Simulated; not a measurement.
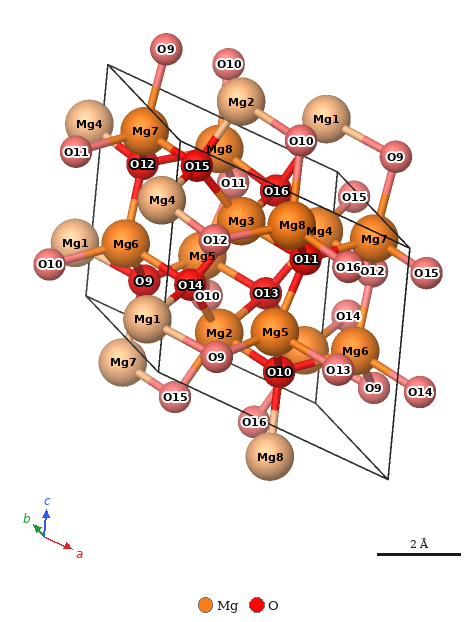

**Figure 1.** The input geometry (ball-and-stick view of the cell of the calculation, set on other vectors, seen slightly off an axis; neighbours outside the cell are drawn fainter; atoms are numbered from 1 in the order of the input).

**Run report: MgO, molecular dynamics (part 1 of 5)**

System: MgO (P1, 16 atoms in the cell).
Method: DFT PBEsol, scalar-relativistic, plane waves, PAW, no spin polarisation.

The structure derives from a Materials Project entry. It belongs to a series of runs on one base structure; here: dynamics (NVT, Langevin thermostat) at 2200 K, volume × 1.06. Figures and captions count atoms from 1; the log counts them from 0 in places.

Log
```
Warning: md: disabling space-group detection — thermal motion breaks the input geometry's symmetry, so no spatial operation reduces the k-mesh or symmetrises the density; time reversal is kept, so that k and −k are solved as one point where they differ and the mesh holds both, and exact exchange and, on two spinor components, a DFT+U term hold to it where the run has them: on two components no moment then forms, and a state that bears one, which a typed moment (crystal.atoms[].spin; refused beside efield: under a hybrid functional) reaches, can lie lower, under hf by electronvolts; crystal.symmetry.detect: false (a key that needs symmetry detection or time reversal refuses this as the deck is read) with time_reversal: false beside it drops time reversal too
Warning: output.stress: scf.convergence.dr2_threshold = 1e-7 eV (the SCF's general default) is looser than the 1.6e-9 eV advised for a printed stress (1e-10 eV for each atom of the cell: 16). What an SCF threshold leaves in a stress goes as its square root, and in the free energy as the threshold itself, and one threshold admits the most on a small cell: of the crystals measured, under no hybrid functional and no lock of the moments, on runs that ended without the residual-converged pass, on stresses that held no estimate of that error, the worst erred by over 100 MPa in a component at 1e-7 eV an atom and by under 5 at 1e-10. Set scf.convergence.dr2_threshold to 1.6e-9 eV or tighter. The threshold is an SCF's pass mark: one that does not reach it within its budget of iterations ends unconverged, or closes short of it on a stop that the run arms, and scf.convergence.dr2_threshold's page says what that costs each kind of run
band count auto-derived: 82 (N_el = 128.0; filled up to band 64; 80 by the electrons, moments and atoms)
Engine: dft, x86_64-unknown-linux-gnu
Pseudopotentials: kind: paw
Pseudopotential: Mg, paw, valence charge 10, recommended cutoff 420 eV (normal), Mg.paw
Pseudopotential: O, paw, valence charge 6, recommended cutoff 420 eV (normal), O.paw
Functional definition: PBEsol
  exchange = pbesol_x
  correlation = pbesol_c
Crystal: 16 atoms, lattice volume = 201.094 Å³
Basis set: ecut = 420 eV, 3929 PW (Γ), exchange–correlation on 90×90×96 points (8 copies of the dense FFT grid, shifted against one another)
Bands: 82, of which v1, the nominal top of the filled ones, is band 64 counted from 1 (63 counted from 0)
Symmetry: 1 space group operations
k-points: 4 of 8 (time reversal used)
Non-local potential: Mg, projectors of the file, l = 0: 3, l = 1: 2, l = 2: 1
Non-local potential: O, projectors of the file, l = 0: 2, l = 1: 2, l = 2: 1
PAW form: soft (Blöchl's): semilocal exchange-correlation on the pseudo side does not see the compensation charge
PAW frozen core: Mg, regenerated for the run's functional, and the local potential with it (the file was generated under x = pbe(κ = 0.804, μ = 0.2195149727645171), c = pbe(β = 0.06672455060314922))
PAW frozen core: O, regenerated for the run's functional, and the local potential with it (the file was generated under x = pbe(κ = 0.804, μ = 0.2195149727645171), c = pbe(β = 0.06672455060314922))
PAW one-centre angular grid: Mg, 110 points (default); XC on 64 Gauss nodes
PAW one-centre angular grid: O, 110 points (default); XC on 64 Gauss nodes
Initial density: superposition of atomic densities (neutral atoms: chi_scale 0, normalization atom), corrected by the library's trained network
Initial wavefunctions: pseudopotential atomic-orbital guess
Functional: x = pbesol(κ = 0.804, μ = 0.12345679012345678), c = pbesol(β = 0.046)
SCF iter   1: F=—  HF=-19803.580564 eV  |F-HF|=—  |Δ(HF+E_count)|=         —  Δρ=1.37e-2  dr2=3.34e-1  ethr=1.77e-3  ⟨swp⟩=7.5  Hψ=1389  notcnv=0  defer=7
preconditioner: auto → Resta (q_TF=auto, 2.530 Å⁻¹)  ε∞=3.3  [insulator: Δε(μ)=4.145 eV  Ē_g=13.690 eV  σ=0.190 eV  W_gap=1.00  n_scr=58 (ndim 8)  ℏωp=20.9 eV  f_vac=0.037  D(μ)=0.00/eV (n_scr^D=0)  ε∞_Penn≈3.3]
SCF iter   2: F=—  HF=-19803.494579 eV  |F-HF|=—  |Δ(HF+E_count)|=   8.60e-2  Δρ=3.15e-3  dr2=8.82e-3  ethr=2.61e-4  ⟨swp⟩=2.0  Hψ=544  notcnv=0  defer=9
SCF iter   3: F=—  HF=-19803.492461 eV  |F-HF|=—  |Δ(HF+E_count)|=   2.12e-3  Δρ=9.77e-4  dr2=1.59e-3  ethr=6.89e-6  ⟨swp⟩=2.0  Hψ=429  notcnv=0  defer=9
SCF iter   4: F=—  HF=-19803.492549 eV  |F-HF|=—  |Δ(HF+E_count)|=   8.77e-5  Δρ=4.11e-4  dr2=2.91e-4  ethr=1.24e-6  ⟨swp⟩=2.8  Hψ=543  notcnv=0  defer=9
SCF iter   5: F=—  HF=-19803.492536 eV  |F-HF|=—  |Δ(HF+E_count)|=   1.22e-5  Δρ=1.37e-4  dr2=3.54e-5  ethr=2.27e-7  ⟨swp⟩=2.0  Hψ=437  notcnv=0  defer=9
SCF iter   6: F=—  HF=-19803.492525 eV  |F-HF|=—  |Δ(HF+E_count)|=   1.13e-5  Δρ=3.22e-5  dr2=2.12e-6  ethr=2.77e-8  ⟨swp⟩=2.0  Hψ=409  notcnv=0  defer=9
SCF iter   7: F=—  HF=-19803.492527 eV  |F-HF|=—  |Δ(HF+E_count)|=   1.57e-6  Δρ=2.34e-5  dr2=9.18e-7  ethr=1.65e-9  ⟨swp⟩=2.0  Hψ=521  notcnv=0  defer=9
SCF iter   8: F=-19803.492527 eV  HF=-19803.492527 eV  |F-HF|=1.62e-8  |Δ(HF+E_count)|=   2.28e-8  Δρ=5.91e-6  dr2=5.41e-8  ethr=7.81e-11  ⟨swp⟩=3.0  Hψ=1226  notcnv=0
SCF 1 converged in 8 iterations: F = -19803.492527 eV  dr2 = 5.41e-8
  greatest PAW one-centre occupation: 1.000 electrons in one spin orbital (limit 2), on the Mg atom at site 3 (counted from 0), in its partial waves of l = 0
md step     0: t =     0.00 fs  T =  2062.5 K  F+E_penalty+E_count = -19803.49252661 eV  E_kin = 4.265580 eV  P_inst = -3.3328 GPa  (8 SCF iters)
Initial density: handed on by an earlier stage of this run
Initial wavefunctions: those handed on with the density
iter 1 solved again at ethr=3.02e-5 eV; its pass at ethr=3.10e-3 eV (dr2=3.86e-2 eV) is discarded
SCF iter   1: F=—  HF=-19803.470200 eV  |F-HF|=—  |Δ(HF+E_count)|=         —  Δρ=5.20e-3  dr2=3.89e-2  ethr=3.02e-5  ⟨swp⟩=1.8  Hψ=1593  notcnv=0
preconditioner: auto → Resta (q_TF=auto, 2.530 Å⁻¹)  ε∞=3.3  [insulator: Δε(μ)=4.231 eV  Ē_g=13.807 eV  σ=0.190 eV  W_gap=1.00  n_scr=58 (ndim 8)  ℏωp=20.9 eV  f_vac=0.032  D(μ)=0.00/eV (n_scr^D=0)  ε∞_Penn≈3.3]
SCF iter   2: F=—  HF=-19803.463798 eV  |F-HF|=—  |Δ(HF+E_count)|=   6.40e-3  Δρ=2.70e-3  dr2=1.08e-2  ethr=3.02e-5  ⟨swp⟩=2.0  Hψ=374  notcnv=0
SCF iter   3: F=—  HF=-19803.462698 eV  |F-HF|=—  |Δ(HF+E_count)|=   1.10e-3  Δρ=1.55e-3  dr2=4.15e-3  ethr=8.40e-6  ⟨swp⟩=2.0  Hψ=472  notcnv=0
SCF iter   4: F=—  HF=-19803.461876 eV  |F-HF|=—  |Δ(HF+E_count)|=   8.22e-4  Δρ=2.25e-4  dr2=9.19e-5  ethr=3.24e-6  ⟨swp⟩=2.0  Hψ=434  notcnv=0
SCF iter   5: F=—  HF=-19803.461894 eV  |F-HF|=—  |Δ(HF+E_count)|=   1.81e-5  Δρ=1.60e-4  dr2=4.23e-5  ethr=7.18e-8  ⟨swp⟩=2.0  Hψ=456  notcnv=0
SCF iter   6: F=—  HF=-19803.461886 eV  |F-HF|=—  |Δ(HF+E_count)|=   7.86e-6  Δρ=2.82e-5  dr2=1.44e-6  ethr=3.30e-8  ⟨swp⟩=2.0  Hψ=456  notcnv=0
SCF iter   7: F=—  HF=-19803.461887 eV  |F-HF|=—  |Δ(HF+E_count)|=   5.48e-7  Δρ=8.78e-6  dr2=1.53e-7  ethr=1.13e-9  ⟨swp⟩=2.0  Hψ=437  notcnv=0
SCF iter   8: F=-19803.461887 eV  HF=-19803.461887 eV  |F-HF|=6.34e-8  |Δ(HF+E_count)|=   6.22e-8  Δρ=7.05e-6  dr2=8.16e-8  ethr=7.81e-11  ⟨swp⟩=4.0  Hψ=1068  notcnv=0
SCF 2 converged in 8 iterations: F = -19803.461887 eV  dr2 = 8.16e-8
[... from here on the iterations of each SCF are left out, up to the last one ...]
md step     1: t =     2.00 fs  T =  2188.6 K  F+E_penalty+E_count = -19803.46188701 eV  E_kin = 4.526425 eV  P_inst = -3.2421 GPa  (8 SCF iters)
[... from here on the SCF iterations and repeated set-up lines of each step are left out, up to the last step ...]
SCF 3 converged in 8 iterations: F = -19803.312393 eV  dr2 = 7.83e-8
md step     2: t =     4.00 fs  T =  1897.3 K  F+E_penalty+E_count = -19803.31239338 eV  E_kin = 3.923872 eV  P_inst = -3.3610 GPa  (8 SCF iters)
SCF 4 converged in 8 iterations: F = -19803.055500 eV  dr2 = 9.75e-8
md step     3: t =     6.00 fs  T =  1922.0 K  F+E_penalty+E_count = -19803.05549954 eV  E_kin = 3.974988 eV  P_inst = -2.9069 GPa  (8 SCF iters)
SCF 5 converged in 8 iterations: F = -19802.735830 eV  dr2 = 9.02e-8
md step     4: t =     8.00 fs  T =  1588.0 K  F+E_penalty+E_count = -19802.73583021 eV  E_kin = 3.284299 eV  P_inst = -2.6991 GPa  (8 SCF iters)
SCF 6 converged in 6 iterations: F = -19802.391650 eV  dr2 = 7.23e-8
md step     5: t =    10.00 fs  T =  1564.7 K  F+E_penalty+E_count = -19802.39164963 eV  E_kin = 3.235982 eV  P_inst = -2.1208 GPa  (6 SCF iters)
SCF 7 converged in 7 iterations: F = -19802.138347 eV  dr2 = 1.74e-8
md step     6: t =    12.00 fs  T =  1357.7 K  F+E_penalty+E_count = -19802.13834727 eV  E_kin = 2.807918 eV  P_inst = -1.8905 GPa  (7 SCF iters)
SCF 8 converged in 7 iterations: F = -19802.024446 eV  dr2 = 4.00e-8
md step     7: t =    14.00 fs  T =  1668.4 K  F+E_penalty+E_count = -19802.02444570 eV  E_kin = 3.450615 eV  P_inst = -1.3148 GPa  (7 SCF iters)
SCF 9 converged in 7 iterations: F = -19801.913524 eV  dr2 = 1.83e-8
md step     8: t =    16.00 fs  T =  1733.1 K  F+E_penalty+E_count = -19801.91352403 eV  E_kin = 3.584418 eV  P_inst = -1.0634 GPa  (7 SCF iters)
SCF 10 converged in 6 iterations: F = -19801.750847 eV  dr2 = 6.72e-8
md step     9: t =    18.00 fs  T =  1843.3 K  F+E_penalty+E_count = -19801.75084684 eV  E_kin = 3.812247 eV  P_inst = -0.7608 GPa  (6 SCF iters)
SCF 11 converged in 8 iterations: F = -19801.559534 eV  dr2 = 4.94e-8
md step    10: t =    20.00 fs  T =  1670.7 K  F+E_penalty+E_count = -19801.55953446 eV  E_kin = 3.455332 eV  P_inst = -0.7894 GPa  (8 SCF iters)
SCF 12 converged in 6 iterations: F = -19801.391358 eV  dr2 = 7.35e-8
md step    11: t =    22.00 fs  T =  1334.7 K  F+E_penalty+E_count = -19801.39135801 eV  E_kin = 2.760367 eV  P_inst = -1.0945 GPa  (6 SCF iters)
SCF 13 converged in 7 iterations: F = -19801.303475 eV  dr2 = 1.60e-8
md step    12: t =    24.00 fs  T =  1438.6 K  F+E_penalty+E_count = -19801.30347485 eV  E_kin = 2.975233 eV  P_inst = -1.0720 GPa  (7 SCF iters)
SCF 14 converged in 6 iterations: F = -19801.288988 eV  dr2 = 5.19e-8
md step    13: t =    26.00 fs  T =  1164.0 K  F+E_penalty+E_count = -19801.28898843 eV  E_kin = 2.407273 eV  P_inst = -1.5790 GPa  (6 SCF iters)
SCF 15 converged in 7 iterations: F = -19801.326229 eV  dr2 = 3.09e-8
md step    14: t =    28.00 fs  T =  1055.7 K  F+E_penalty+E_count = -19801.32622944 eV  E_kin = 2.183442 eV  P_inst = -1.9559 GPa  (7 SCF iters)
SCF 16 converged in 7 iterations: F = -19801.429763 eV  dr2 = 7.05e-8
md step    15: t =    30.00 fs  T =   880.7 K  F+E_penalty+E_count = -19801.42976293 eV  E_kin = 1.821522 eV  P_inst = -2.4965 GPa  (7 SCF iters)
SCF 17 converged in 7 iterations: F = -19801.592814 eV  dr2 = 3.77e-8
md step    16: t =    32.00 fs  T =  1145.4 K  F+E_penalty+E_count = -19801.59281376 eV  E_kin = 2.368896 eV  P_inst = -2.6332 GPa  (7 SCF iters)
SCF 18 converged in 7 iterations: F = -19801.736692 eV  dr2 = 1.64e-8
md step    17: t =    34.00 fs  T =  1183.7 K  F+E_penalty+E_count = -19801.73669201 eV  E_kin = 2.448108 eV  P_inst = -2.9319 GPa  (7 SCF iters)
SCF 19 converged in 7 iterations: F = -19801.807866 eV  dr2 = 1.94e-8
md step    18: t =    36.00 fs  T =  1166.3 K  F+E_penalty+E_count = -19801.80786623 eV  E_kin = 2.412046 eV  P_inst = -3.0925 GPa  (7 SCF iters)
SCF 20 converged in 7 iterations: F = -19801.795427 eV  dr2 = 1.99e-8
md step    19: t =    38.00 fs  T =  1049.0 K  F+E_penalty+E_count = -19801.79542740 eV  E_kin = 2.169397 eV  P_inst = -3.1690 GPa  (7 SCF iters)
SCF 21 converged in 8 iterations: F = -19801.706761 eV  dr2 = 6.96e-8
md step    20: t =    40.00 fs  T =  1215.3 K  F+E_penalty+E_count = -19801.70676073 eV  E_kin = 2.513381 eV  P_inst = -2.8160 GPa  (8 SCF iters)
SCF 22 converged in 6 iterations: F = -19801.575599 eV  dr2 = 7.36e-8
md step    21: t =    42.00 fs  T =  1412.5 K  F+E_penalty+E_count = -19801.57559913 eV  E_kin = 2.921371 eV  P_inst = -2.4472 GPa  (6 SCF iters)
SCF 23 converged in 7 iterations: F = -19801.467073 eV  dr2 = 3.04e-8
md step    22: t =    44.00 fs  T =  1440.2 K  F+E_penalty+E_count = -19801.46707297 eV  E_kin = 2.978541 eV  P_inst = -2.3790 GPa  (7 SCF iters)
SCF 24 converged in 7 iterations: F = -19801.426722 eV  dr2 = 2.74e-8
md step    23: t =    46.00 fs  T =  1679.1 K  F+E_penalty+E_count = -19801.42672231 eV  E_kin = 3.472684 eV  P_inst = -2.1751 GPa  (7 SCF iters)
SCF 25 converged in 7 iterations: F = -19801.480000 eV  dr2 = 4.37e-8
md step    24: t =    48.00 fs  T =  1575.7 K  F+E_penalty+E_count = -19801.48000027 eV  E_kin = 3.258763 eV  P_inst = -2.4530 GPa  (7 SCF iters)
SCF 26 converged in 7 iterations: F = -19801.567752 eV  dr2 = 2.14e-8
md step    25: t =    50.00 fs  T =  1556.8 K  F+E_penalty+E_count = -19801.56775248 eV  E_kin = 3.219727 eV  P_inst = -2.6138 GPa  (7 SCF iters)
SCF 27 converged in 7 iterations: F = -19801.601098 eV  dr2 = 3.25e-8
md step    26: t =    52.00 fs  T =  1710.4 K  F+E_penalty+E_count = -19801.60109805 eV  E_kin = 3.537361 eV  P_inst = -2.4167 GPa  (7 SCF iters)
SCF 28 converged in 7 iterations: F = -19801.539221 eV  dr2 = 2.21e-8
md step    27: t =    54.00 fs  T =  1647.5 K  F+E_penalty+E_count = -19801.53922080 eV  E_kin = 3.407388 eV  P_inst = -2.3041 GPa  (7 SCF iters)
SCF 29 converged in 7 iterations: F = -19801.411623 eV  dr2 = 1.75e-8
md step    28: t =    56.00 fs  T =  1404.0 K  F+E_penalty+E_count = -19801.41162304 eV  E_kin = 2.903599 eV  P_inst = -2.3010 GPa  (7 SCF iters)
SCF 30 converged in 6 iterations: F = -19801.252356 eV  dr2 = 6.68e-8
md step    29: t =    58.00 fs  T =  1711.2 K  F+E_penalty+E_count = -19801.25235644 eV  E_kin = 3.538936 eV  P_inst = -1.6057 GPa  (6 SCF iters)
SCF 31 converged in 8 iterations: F = -19801.106841 eV  dr2 = 7.78e-8
md step    30: t =    60.00 fs  T =  1729.2 K  F+E_penalty+E_count = -19801.10684097 eV  E_kin = 3.576187 eV  P_inst = -1.1768 GPa  (8 SCF iters)
SCF 32 converged in 6 iterations: F = -19800.978665 eV  dr2 = 6.00e-8
md step    31: t =    62.00 fs  T =  1759.2 K  F+E_penalty+E_count = -19800.97866511 eV  E_kin = 3.638267 eV  P_inst = -0.6462 GPa  (6 SCF iters)
SCF 33 converged in 7 iterations: F = -19800.871567 eV  dr2 = 1.70e-8
md step    32: t =    64.00 fs  T =  1953.0 K  F+E_penalty+E_count = -19800.87156690 eV  E_kin = 4.039208 eV  P_inst = 0.0641 GPa  (7 SCF iters)
SCF 34 converged in 7 iterations: F = -19800.816504 eV  dr2 = 1.90e-8
md step    33: t =    66.00 fs  T =  1881.5 K  F+E_penalty+E_count = -19800.81650427 eV  E_kin = 3.891224 eV  P_inst = 0.3197 GPa  (7 SCF iters)
SCF 35 converged in 7 iterations: F = -19800.754823 eV  dr2 = 1.76e-8
md step    34: t =    68.00 fs  T =  1934.4 K  F+E_penalty+E_count = -19800.75482280 eV  E_kin = 4.000647 eV  P_inst = 0.6158 GPa  (7 SCF iters)
SCF 36 converged in 7 iterations: F = -19800.677430 eV  dr2 = 1.45e-8
md step    35: t =    70.00 fs  T =  2025.7 K  F+E_penalty+E_count = -19800.67742978 eV  E_kin = 4.189399 eV  P_inst = 0.8111 GPa  (7 SCF iters)
SCF 37 converged in 7 iterations: F = -19800.640390 eV  dr2 = 5.24e-8
md step    36: t =    72.00 fs  T =  1942.7 K  F+E_penalty+E_count = -19800.64039016 eV  E_kin = 4.017897 eV  P_inst = 0.5619 GPa  (7 SCF iters)
SCF 38 converged in 6 iterations: F = -19800.655416 eV  dr2 = 9.25e-8
md step    37: t =    74.00 fs  T =  2308.7 K  F+E_penalty+E_count = -19800.65541619 eV  E_kin = 4.774679 eV  P_inst = 0.5622 GPa  (6 SCF iters)
SCF 39 converged in 7 iterations: F = -19800.713022 eV  dr2 = 1.73e-8
md step    38: t =    76.00 fs  T =  2280.5 K  F+E_penalty+E_count = -19800.71302177 eV  E_kin = 4.716440 eV  P_inst = -0.0513 GPa  (7 SCF iters)
SCF 40 converged in 7 iterations: F = -19800.695595 eV  dr2 = 2.15e-8
md step    39: t =    78.00 fs  T =  2519.0 K  F+E_penalty+E_count = -19800.69559547 eV  E_kin = 5.209743 eV  P_inst = -0.3353 GPa  (7 SCF iters)
SCF 41 converged in 8 iterations: F = -19800.576576 eV  dr2 = 5.15e-8
md step    40: t =    80.00 fs  T =  2179.8 K  F+E_penalty+E_count = -19800.57657633 eV  E_kin = 4.508241 eV  P_inst = -1.1399 GPa  (8 SCF iters)
SCF 42 converged in 6 iterations: F = -19800.418678 eV  dr2 = 1.00e-7
md step    41: t =    82.00 fs  T =  2230.0 K  F+E_penalty+E_count = -19800.41867829 eV  E_kin = 4.612024 eV  P_inst = -1.4155 GPa  (6 SCF iters)
SCF 43 converged in 7 iterations: F = -19800.272216 eV  dr2 = 4.91e-8
md step    42: t =    84.00 fs  T =  2095.1 K  F+E_penalty+E_count = -19800.27221625 eV  E_kin = 4.333032 eV  P_inst = -1.8669 GPa  (7 SCF iters)
SCF 44 converged in 6 iterations: F = -19800.192542 eV  dr2 = 8.82e-8
md step    43: t =    86.00 fs  T =  1802.8 K  F+E_penalty+E_count = -19800.19254228 eV  E_kin = 3.728517 eV  P_inst = -2.5078 GPa  (6 SCF iters)
SCF 45 converged in 7 iterations: F = -19800.185963 eV  dr2 = 1.90e-8
md step    44: t =    88.00 fs  T =  1624.0 K  F+E_penalty+E_count = -19800.18596330 eV  E_kin = 3.358605 eV  P_inst = -2.9578 GPa  (7 SCF iters)
SCF 46 converged in 7 iterations: F = -19800.244083 eV  dr2 = 3.26e-8
md step    45: t =    90.00 fs  T =  1593.5 K  F+E_penalty+E_count = -19800.24408300 eV  E_kin = 3.295626 eV  P_inst = -3.1523 GPa  (7 SCF iters)
SCF 47 converged in 7 iterations: F = -19800.326806 eV  dr2 = 1.14e-8
md step    46: t =    92.00 fs  T =  1478.5 K  F+E_penalty+E_count = -19800.32680625 eV  E_kin = 3.057824 eV  P_inst = -3.3423 GPa  (7 SCF iters)
SCF 48 converged in 7 iterations: F = -19800.412881 eV  dr2 = 2.00e-8
md step    47: t =    94.00 fs  T =  1404.5 K  F+E_penalty+E_count = -19800.41288103 eV  E_kin = 2.904669 eV  P_inst = -3.4780 GPa  (7 SCF iters)
SCF 49 converged in 6 iterations: F = -19800.515905 eV  dr2 = 7.08e-8
md step    48: t =    96.00 fs  T =  1473.4 K  F+E_penalty+E_count = -19800.51590540 eV  E_kin = 3.047145 eV  P_inst = -3.4797 GPa  (6 SCF iters)
SCF 50 converged in 7 iterations: F = -19800.657475 eV  dr2 = 1.93e-8
md step    49: t =    98.00 fs  T =  1530.6 K  F+E_penalty+E_count = -19800.65747470 eV  E_kin = 3.165610 eV  P_inst = -3.4412 GPa  (7 SCF iters)
SCF 51 converged in 8 iterations: F = -19800.879242 eV  dr2 = 3.39e-8
md step    50: t =   100.00 fs  T =  1748.3 K  F+E_penalty+E_count = -19800.87924201 eV  E_kin = 3.615798 eV  P_inst = -3.3241 GPa  (8 SCF iters)
SCF 52 converged in 7 iterations: F = -19801.154768 eV  dr2 = 1.57e-8
md step    51: t =   102.00 fs  T =  1957.4 K  F+E_penalty+E_count = -19801.15476758 eV  E_kin = 4.048246 eV  P_inst = -3.3526 GPa  (7 SCF iters)
SCF 53 converged in 7 iterations: F = -19801.359942 eV  dr2 = 2.42e-8
md step    52: t =   104.00 fs  T =  2188.4 K  F+E_penalty+E_count = -19801.35994244 eV  E_kin = 4.525996 eV  P_inst = -3.3291 GPa  (7 SCF iters)
SCF 54 converged in 7 iterations: F = -19801.483467 eV  dr2 = 1.68e-8
md step    53: t =   106.00 fs  T =  2039.6 K  F+E_penalty+E_count = -19801.48346742 eV  E_kin = 4.218258 eV  P_inst = -3.5799 GPa  (7 SCF iters)
SCF 55 converged in 7 iterations: F = -19801.566309 eV  dr2 = 8.26e-9
md step    54: t =   108.00 fs  T =  2279.7 K  F+E_penalty+E_count = -19801.56630895 eV  E_kin = 4.714759 eV  P_inst = -3.3169 GPa  (7 SCF iters)
SCF 56 converged in 7 iterations: F = -19801.587826 eV  dr2 = 1.68e-8
md step    55: t =   110.00 fs  T =  2752.4 K  F+E_penalty+E_count = -19801.58782555 eV  E_kin = 5.692363 eV  P_inst = -2.7498 GPa  (7 SCF iters)
SCF 57 converged in 7 iterations: F = -19801.472539 eV  dr2 = 3.74e-8
```

Run time: the PBEsol dynamics run behind this (16 atoms in its input) took 12 min of wall time on 4 threads of Intel Xeon at 2.7 GHz, with a peak memory of 0.66 GiB. Command: `dft run input.yaml --threads 4 --pin off --max-ram 9216MiB --backend cpu --events-out ev --progress --plain --runs-dir out`. The host was shared, so the time is rough. The program was a development build.
